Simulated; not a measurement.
## Charge state 0 of C_Si in SiC (F-43m)

Aim: the structure, spin and electronic states of C_Si in SiC (F-43m) with charge 0. The model is a cell of 54 host atoms with 1 Si taken out and 1 C put in.

Method: plane-wave PAW DFT, r2SCAN; relaxation and single points of a defect supercell.

### 1. Starting point

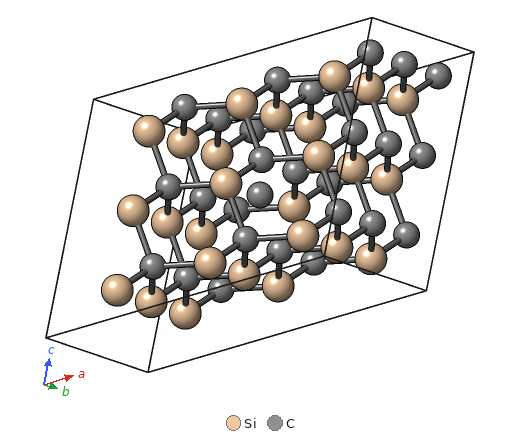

The cell as given, slightly off an axis (silicon light orange, carbon grey).

The cell holds 54 atoms: 26 Si and 28 C. Its edges and angles: a = 9.242 Å, b = 9.242 Å, c = 9.242 Å, α = 60.0°, β = 60.0°, γ = 60.0°. It derives from SiC (space group F-43m). Nearest the centre at fractional (0.333, 0.667, 0.667): C35 at 0.00 Å, C18 at 1.89 Å, C30 at 1.89 Å, C36 at 1.89 Å, C34 at 1.89 Å, Si53 at 3.08 Å, Si51 at 3.08 Å, Si47 at 3.08 Å.

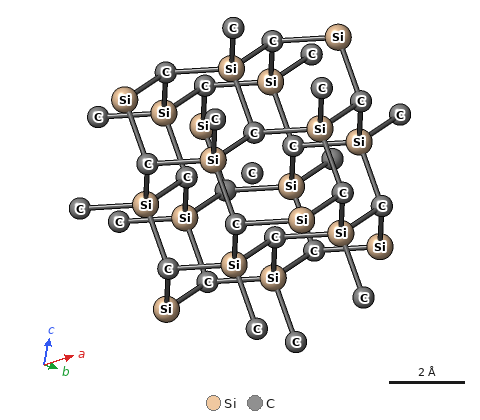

The atoms within 5 Å of the centre.

Known beforehand: the electronic dielectric constant, 7.01, and the static one, 10.34, computed on the host (DFPT, PBEsol, on the LDA cell), and a cell off the functional's own equilibrium shifts the ionic part.

The cell's shortest repeat is 9.2 Å.

### 2. Relaxation, r2SCAN

Each atom starts 0.05 Å or so off its site in a random direction: a symmetric start keeps its symmetry, and would miss off-centre moves and Jahn–Teller distortions. Forces are taken on a 2×2×2 shifted mesh.

The input, q0.relax/input.yaml:

```yaml
crystal:
  lattice:
    - [0.0, 6.53484224, 6.53484224]
    - [6.53484224, 0.0, 6.53484224]
    - [6.53484224, 6.53484224, 0.0]
  atoms:
    - { symbol: Si, position: [0.0, 0.0, 0.0] }
    - { symbol: C, position: [0.08333333, 0.08333333, 0.08333333] }
    - { symbol: Si, position: [0.0, 0.0, 0.33333333] }
    - { symbol: C, position: [0.08333333, 0.08333333, 0.41666667] }
    - { symbol: Si, position: [0.0, 0.0, 0.66666667] }
    - { symbol: C, position: [0.08333333, 0.08333333, 0.75] }
    - { symbol: Si, position: [0.0, 0.33333333, 0.0] }
    - { symbol: C, position: [0.08333333, 0.41666667, 0.08333333] }
    - { symbol: Si, position: [0.0, 0.33333333, 0.33333333] }
    - { symbol: C, position: [0.08333333, 0.41666667, 0.41666667] }
    - { symbol: Si, position: [0.0, 0.33333333, 0.66666667] }
    - { symbol: C, position: [0.08333333, 0.41666667, 0.75] }
    - { symbol: Si, position: [0.0, 0.66666667, 0.0] }
    - { symbol: C, position: [0.08333333, 0.75, 0.08333333] }
    - { symbol: Si, position: [0.0, 0.66666667, 0.33333333] }
    - { symbol: C, position: [0.08333333, 0.75, 0.41666667] }
    - { symbol: Si, position: [0.0, 0.66666667, 0.66666667] }
    - { symbol: C, position: [0.08333333, 0.75, 0.75] }
    - { symbol: Si, position: [0.33333333, 0.0, 0.0] }
    - { symbol: C, position: [0.41666667, 0.08333333, 0.08333333] }
    - { symbol: Si, position: [0.33333333, 0.0, 0.33333333] }
    - { symbol: C, position: [0.41666667, 0.08333333, 0.41666667] }
    - { symbol: Si, position: [0.33333333, 0.0, 0.66666667] }
    - { symbol: C, position: [0.41666667, 0.08333333, 0.75] }
    - { symbol: Si, position: [0.33333333, 0.33333333, 0.0] }
    - { symbol: C, position: [0.41666667, 0.41666667, 0.08333333] }
    - { symbol: Si, position: [0.33333333, 0.33333333, 0.33333333] }
    - { symbol: C, position: [0.41666667, 0.41666667, 0.41666667] }
    - { symbol: Si, position: [0.33333333, 0.33333333, 0.66666667] }
    - { symbol: C, position: [0.41666667, 0.41666667, 0.75] }
    - { symbol: Si, position: [0.33333333, 0.66666667, 0.0] }
    - { symbol: C, position: [0.41666667, 0.75, 0.08333333] }
    - { symbol: Si, position: [0.33333333, 0.66666667, 0.33333333] }
    - { symbol: C, position: [0.41666667, 0.75, 0.41666667] }
    - { symbol: C, position: [0.33333333, 0.66666667, 0.66666667] }
    - { symbol: C, position: [0.41666667, 0.75, 0.75] }
    - { symbol: Si, position: [0.66666667, 0.0, 0.0] }
    - { symbol: C, position: [0.75, 0.08333333, 0.08333333] }
    - { symbol: Si, position: [0.66666667, 0.0, 0.33333333] }
    - { symbol: C, position: [0.75, 0.08333333, 0.41666667] }
    - { symbol: Si, position: [0.66666667, 0.0, 0.66666667] }
    - { symbol: C, position: [0.75, 0.08333333, 0.75] }
    - { symbol: Si, position: [0.66666667, 0.33333333, 0.0] }
    - { symbol: C, position: [0.75, 0.41666667, 0.08333333] }
    - { symbol: Si, position: [0.66666667, 0.33333333, 0.33333333] }
    - { symbol: C, position: [0.75, 0.41666667, 0.41666667] }
    - { symbol: Si, position: [0.66666667, 0.33333333, 0.66666667] }
    - { symbol: C, position: [0.75, 0.41666667, 0.75] }
    - { symbol: Si, position: [0.66666667, 0.66666667, 0.0] }
    - { symbol: C, position: [0.75, 0.75, 0.08333333] }
    - { symbol: Si, position: [0.66666667, 0.66666667, 0.33333333] }
    - { symbol: C, position: [0.75, 0.75, 0.41666667] }
    - { symbol: Si, position: [0.66666667, 0.66666667, 0.66666667] }
    - { symbol: C, position: [0.75, 0.75, 0.75] }
  host:
    repeats: [3, 3, 3]
    atoms:
      - { symbol: Si, position: [0.0, 0.0, 0.0] }
      - { symbol: C, position: [0.25, 0.25, 0.25] }
basis:
  ecutwfc: 500
  xc_grid: 2
hamiltonian:
  xc: r2scan
kpoints:
  mp_grid: { grid: [2, 2, 2], shift: [0.5, 0.5, 0.5] }
scf:
  occupations: { method: fixed }
  max_iter: 60
output:
  forces: true
  charged_corrections:
    epsilon: 7.01
    static_epsilon: 10.34
    defect_position: [0.333333, 0.666667, 0.666667]
relax:
  f_tol: 0.02
  max_steps: 80
  random_displacement: { amplitude: 0.05, seed: 1926 }
checkpoint:
  write: "../q0.relax.run"
  compress: false
  write_wavefunctions: true
  write_every: 100000
```

Run with:

```
dft run input.yaml --threads 4 --pin off --max-ram 7536MiB --backend cpu --events-out ev --progress --plain --runs-dir out
```

Numbers of over 12 decimals in the logs are rounded to 6 here.

The program printed:

```text
[... repeated set-up lines and file paths are left out, and long positions are rounded to six places ...]
Engine: dft, aarch64-unknown-linux-gnu
Pseudopotentials: kind: paw
Pseudopotential: Si, paw, valence charge 4, recommended cutoff 500 eV (meta_gga), Si.paw
Pseudopotential: C, paw, valence charge 4, recommended cutoff 500 eV (meta_gga), C.paw
Functional definition: r2SCAN
  parameter k0 = 0.174
  parameter k1 = 0.065
  parameter a1 = 4.9479
  exchange = r2scan_x(k0 = k0, k1 = k1, a1 = a1)
  correlation = r2scan_c
Crystal: 54 atoms, lattice volume = 558.130 Å³
Basis set: ecut = 500 eV, 14163 PW (Γ), exchange–correlation on 144×144×144 points (8 copies of the dense FFT grid, shifted against one another)
Bands: 162, of which v1, the nominal top of the filled ones, is band 108 counted from 1 (107 counted from 0)
Symmetry: 1 space group operations
k-points: 4 of 8 (time reversal used)
Non-local potential: Si, projectors of the file, l = 0: 2, l = 1: 2, l = 2: 2
Non-local potential: C, projectors of the file, l = 0: 2, l = 1: 2, l = 2: 1
PAW form: soft (Blöchl's): semilocal exchange-correlation on the pseudo side does not see the compensation charge
PAW frozen core: Si, regenerated for the run's functional (the file was generated under x = pbe(κ = 0.804, μ = 0.219515), c = pbe(β = 0.066725))
PAW frozen core: C, regenerated for the run's functional (the file was generated under x = pbe(κ = 0.804, μ = 0.219515), c = pbe(β = 0.066725))
PAW one-centre angular grid: Si, 302 points (default); XC on 160 Gauss nodes
PAW one-centre angular grid: C, 302 points (default); XC on 239 of its mesh's 2573 points in the sphere
Initial density: superposition of atomic densities (neutral atoms: chi_scale 0, normalization atom), corrected by the library's trained network
Initial wavefunctions: pseudopotential atomic-orbital guess
Functional: x = r2scan, c = r2scan; τ floored in thin density (d = 2e-4 eV/Å³)
SCF iter   1: F=—  HF=-23670.518588 eV  |F-HF|=—  |Δ(HF+E_count)|=         —  Δρ=6.41e-3  dr2=1.96e-1  dr2_τ=5.11e0  ethr=1.77e-3  ⟨swp⟩=5.0  Hψ=2318  notcnv=0  defer=208
preconditioner: auto → Resta (q_TF=auto, 2.329 Å⁻¹)  ε∞=4.3  [insulator: Δε(μ)=2.182 eV  Ē_g=12.717 eV  n_scr=112 (ndim 8)  ℏωp=23.1 eV  f_vac=0.000  ε∞_Penn≈4.3]
SCF iter   2: F=—  HF=-23671.671151 eV  |F-HF|=—  |Δ(HF+E_count)|=    1.15e0  Δρ=4.71e-3  dr2=8.57e-2  dr2_τ=1.64e-3  ethr=9.09e-5  ⟨swp⟩=3.0  Hψ=1126  notcnv=0  defer=208
SCF iter   3: F=—  HF=-23671.661546 eV  |F-HF|=—  |Δ(HF+E_count)|=   9.61e-3  Δρ=1.02e-3  dr2=6.95e-3  dr2_τ=1.19e-3  ethr=3.97e-5  ⟨swp⟩=2.0  Hψ=871  notcnv=0  defer=208
SCF iter   4: F=—  HF=-23671.660699 eV  |F-HF|=—  |Δ(HF+E_count)|=   8.47e-4  Δρ=2.61e-4  dr2=3.19e-4  dr2_τ=6.09e-5  ethr=3.22e-6  ⟨swp⟩=2.0  Hψ=816  notcnv=0  defer=208
SCF iter   5: F=—  HF=-23671.660752 eV  |F-HF|=—  |Δ(HF+E_count)|=   5.32e-5  Δρ=1.03e-4  dr2=6.02e-5  dr2_τ=9.78e-6  ethr=1.48e-7  ⟨swp⟩=2.0  Hψ=880  notcnv=0  defer=208
SCF iter   6: F=-23671.660754 eV  HF=-23671.660752 eV  |F-HF|=2.19e-6  |Δ(HF+E_count)|=   5.22e-7  Δρ=3.09e-5  dr2=4.68e-6  dr2_τ=3.73e-7  ethr=4.63e-9  ⟨swp⟩=3.0  Hψ=1979  notcnv=0
SCF 1 converged in 6 iterations: F = -23671.660754 eV  dr2 = 4.68e-6
  greatest PAW one-centre occupation: 0.665 electrons in one spin orbital (limit 2), on the C atom at site 23 (counted from 0), in its partial waves of l = 0
relax step   1: F+E_penalty+E_count = -23671.66075388 eV  Δ(F+E_penalty+E_count) = +0.000e0 eV  max|allowed force component| = 2.814e0 eV/Å  Δτ_max = 0.0000 Å  (6 SCF iters, dr2 threshold 1.00e-5 eV, accepted)
[... the SCF cycles and remarks between the steps are left out from here to the last step ...]
relax step   2: F+E_penalty+E_count = -23673.75544230 eV  Δ(F+E_penalty+E_count) = -2.095e0 eV  max|allowed force component| = 1.480e0 eV/Å  Δτ_max = 0.1359 Å  (6 SCF iters, dr2 threshold 1.00e-4 eV, accepted)
relax step   3: F+E_penalty+E_count = -23674.50464550 eV  Δ(F+E_penalty+E_count) = -7.492e-1 eV  max|allowed force component| = 1.167e-1 eV/Å  Δτ_max = 0.0948 Å  (6 SCF iters, dr2 threshold 1.00e-4 eV, accepted)
relax step   4: F+E_penalty+E_count = -23674.50979996 eV  Δ(F+E_penalty+E_count) = -5.154e-3 eV  max|allowed force component| = 5.370e-3 eV/Å  Δτ_max = 0.0117 Å  (5 SCF iters, dr2 threshold 8.51e-7 eV, accepted)
iter 1 solved again at ethr=2.03e-10 eV; its pass at ethr=3.10e-3 eV (dr2=4.38e-7 eV) is discarded
SCF iter   1: F=—  HF=-23674.509800 eV  |F-HF|=—  |Δ(HF+E_count)|=         —  Δρ=8.60e-6  dr2=4.37e-7  dr2_τ=8.02e-8  ethr=2.03e-10  ⟨swp⟩=1.0  Hψ=1528  notcnv=0  defer=191
SCF iter   2: F=-23674.509800 eV  HF=-23674.509800 eV  |F-HF|=2.92e-8  |Δ(HF+E_count)|=   2.33e-8  Δρ=3.64e-6  dr2=6.39e-8  dr2_τ=7.41e-9  ethr=4.63e-11  ⟨swp⟩=3.0  Hψ=2110  notcnv=0
SCF 5 converged in 2 iterations: F = -23674.509800 eV  dr2 = 6.39e-8
relax step   5: F+E_penalty+E_count = -23674.50980014 eV  Δ(F+E_penalty+E_count) = -1.790e-7 eV  max|allowed force component| = 5.319e-3 eV/Å  Δτ_max = 0.0000 Å  (2 SCF iters, accepted)
NSCF: frozen V_eff on 4 k-points
the band table was solved once a step of the walk had ended and its energy, with any forces and stress, was formed, with the checks that follow a solve (3625 applications of the Hamiltonian). They found nothing against the state; [...]
iter 1 solved again at ethr=2.95e-11 eV; its pass at ethr=3.10e-3 eV (dr2=6.37e-8 eV) is discarded
SCF iter   1: F=—  HF=-23674.509800 eV  |F-HF|=—  |Δ(HF+E_count)|=         —  Δρ=3.64e-6  dr2=6.37e-8  dr2_τ=7.44e-9  ethr=2.95e-11  ⟨swp⟩=1.0  Hψ=1812  notcnv=0
SCF iter   2: F=-23674.509800 eV  HF=-23674.509800 eV  |F-HF|=1.43e-8  |Δ(HF+E_count)|=   2.43e-8  Δρ=2.33e-6  dr2=2.54e-8  dr2_τ=5.16e-10  ethr=2.95e-11  ⟨swp⟩=3.0  Hψ=1423  notcnv=0
SCF 6 converged in 2 iterations: F = -23674.509800 eV  dr2 = 2.54e-8
NSCF: frozen V_eff on 4 k-points
the band table was solved once a step of the walk had ended and its energy, with any forces and stress, was formed, with the checks that follow a solve (2354 applications of the Hamiltonian). They found nothing against the state; [...]
SCF converged after 2 iterations
Free energy (F): -23674.509800 eV
Harris-Foulkes:  -23674.509800 eV  (|F-HF|=1.43e-8)
Internal energy: -23674.509800 eV  (E = F + TS)
E sigma→0 (E₀):  -23674.509800 eV
Fermi energy:    9.183194 eV
--- Per-component energies (eV) ---
  E_band       = 653.986510
  E_kinetic    = 3687.796012
  E_local      = -2892.201814  (includes V_loc(G=0)·N_el)
  E_nonlocal   = 1357.459350
  E_hartree    = 899.762353
  E_xc         = -2720.669977
  E_vxc        = -3202.374214  (∫ρ·V_xc dr)
  E_paw        = -16326.307014  (= ΣΔE_a)
  E_vpaw       = -247.500351  (= ΣTr[D̂ρ^β])
  E_aug_tail   = 0.000219  (compensation charges beyond the density's cutoff)
  E_vtau       = 151.282036  (kinetic-family band-sum trace: ∫τ·v_τ [+ j·A + Jᵃ·Aᵃ] dr)
  E_ewald      = -7677.668008
  E_core_change = -2.680922  (= ΣΔE_core)
  E_smearing   = -0.000000  (= −TS)
  E_closure    = 0.000000  (closes the sum)
  Σ components = -23674.509800   (vs F -23674.509800, Δ=0.00e0)
--- Forces (eV/Å), atoms counted from 1 ---
  atom   1  Si    -0.00135350    -0.00009259     0.00000537
  atom   2  C      0.00051045    -0.00091908    -0.00063815
  [... 14 atoms left out ...]
  atom  17  Si     0.00321764    -0.00150990    -0.00236919
  atom  18  C     -0.00266989     0.00184259     0.00160906
  [... 2 atoms left out ...]
  atom  21  Si    -0.00231415    -0.00124747     0.00120725
  [... 7 atoms left out ...]
  atom  29  Si    -0.00231049     0.00192578    -0.00245178
  atom  30  C      0.00210202    -0.00094894     0.00403570
  [... 2 atoms left out ...]
  atom  33  Si    -0.00112937    -0.00141507     0.00241863
  atom  34  C      0.00143510     0.00420041    -0.00220084
  atom  35  C      0.00202517    -0.00117732    -0.00020094
  atom  36  C     -0.00468644    -0.00147192    -0.00228836
  [... 14 atoms left out ...]
  atom  51  Si    -0.00108602    -0.00216110     0.00161439
  [... 3 atoms left out ...]
  max |Σ_I F_I| component: 2.13e-3 eV/Å
--- Band table (eV) ---
  k-point 0: bands = ["-6.9196", "-5.9452", "-5.4146", "-4.9845", [... 154 left out ...] "17.6894", "17.7389", "18.0729", "18.0730"]
  k-point 1: bands = ["-6.6248", "-6.1781", "-5.7982", "-5.4865", [... 154 left out ...] "17.7321", "17.8292", "17.8424", "17.9010"]
  [... further k-points left out ...]
--- Relaxed structure (5 steps of the walk, 5 accepted, 0 SCFs on fresh bases) ---
  F+E_penalty+E_count = -23674.50980014 eV   max|allowed force component| = 5.319e-3 eV/Å
  atoms:
    - { symbol: Si, position: [-0.000164, -0.000538, 0.000779] }
    - { symbol: C, position: [0.083224, 0.082775, 0.084089] }
    [... 14 atoms left out ...]
    - { symbol: Si, position: [0.004685, 0.665017, 0.666325] }
    - { symbol: C, position: [0.107723, 0.741283, 0.742605] }
    [... 2 atoms left out ...]
    - { symbol: Si, position: [0.332119, -0.003219, 0.338889] }
    [... 7 atoms left out ...]
    - { symbol: Si, position: [0.332132, 0.337569, 0.666326] }
    - { symbol: C, position: [0.408398, 0.440597, 0.742603] }
    [... 2 atoms left out ...]
    - { symbol: Si, position: [0.332131, 0.665020, 0.338866] }
    - { symbol: C, position: [0.408397, 0.741299, 0.441900] }
    - { symbol: C, position: [0.333212, 0.666079, 0.667397] }
    - { symbol: C, position: [0.408371, 0.741273, 0.742587] }
    [... 14 atoms left out ...]
    - { symbol: Si, position: [0.663889, 0.665007, 0.338890] }
    [... 3 atoms left out ...]
```

The job ended after 2.1 min (4 threads of Arm Neoverse V1, shared host; peak memory 2.7 GiB).

Step by step:

```
step  energy less that of the first step (eV)  largest force component (eV/Å)
   1                                   0.0000                          2.8142
   2                                  -2.0947                          1.4803
   3                                  -2.8439                          0.1167
   4                                  -2.8490                          0.0054
   5                                  -2.8490                          0.0053
```

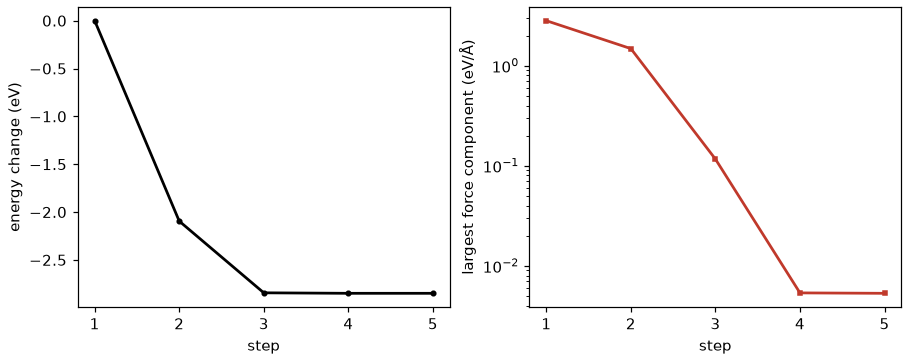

Energy and largest force along the relaxation.

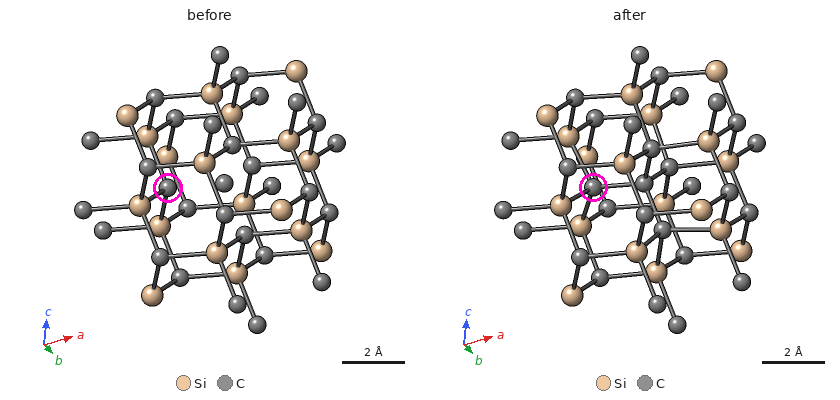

Before and after: the atoms that start within 5 Å of the centre. C18, which moves most, is ringed if it is among them.

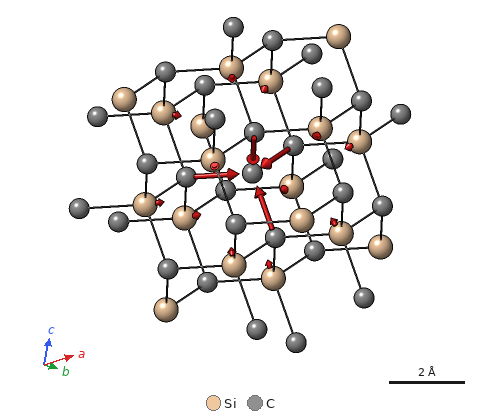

Displacements in the relaxation from the typed sites near the centre, exaggerated, the mean shift taken out; the longest in the cell stands for 0.18 Å.

The atoms that moved most (Å, from the sites as typed, ahead of the random displacement, the mean shift of all atoms taken out):

```
atom      dx      dy      dz  length
 C18  -0.106   0.107   0.107   0.185
 C36  -0.107  -0.107  -0.107   0.185
 C30   0.107  -0.106   0.107   0.185
 C34   0.107   0.107  -0.106   0.185
Si23  -0.025  -0.014  -0.025   0.038
Si53  -0.014  -0.025  -0.025   0.038
Si31  -0.025  -0.025  -0.014   0.038
 Si5  -0.025   0.024   0.014   0.037
```

The largest force component ends at 0.0053 eV/Å, within the tolerance of 0.02 eV/Å. The energy fell by 2.85 eV, counted from the randomly displaced start.

Neighbours of C35 at the end:

```csv
atom,distance (Å)
C30,1.701
C18,1.701
C34,1.702
C36,1.702
Si29,3.046
Si47,3.046
Si53,3.046
Si51,3.046
Si17,3.046
Si5,3.046
Si25,3.046
Si23,3.046
Si33,3.046
Si13,3.046
Si31,3.046
Si21,3.046
```

Among the atoms that came to bonding distance: C18–C35 1.70 Å (from 1.89); C30–C35 1.70 Å (from 1.89); C34–C35 1.70 Å (from 1.89).

[end of part 1 of 2]

[Logs are printed without paths, hosts, clocks, repeated set-up lines and the standing remarks that a program may print on its own settings, such as how far it seeks lower states.]

[Hosts, paths, dates, database ids (printed as entryN), source tags and the programs' standing remarks are cut or masked in the printed files.]

[A defect's name tells the site on which it was built; relaxed atoms can leave that site.]

[For some hosts the program warned that the k-mesh of the response run may be too coarse for force constants and the static dielectric constant; such warnings are not shown here.]
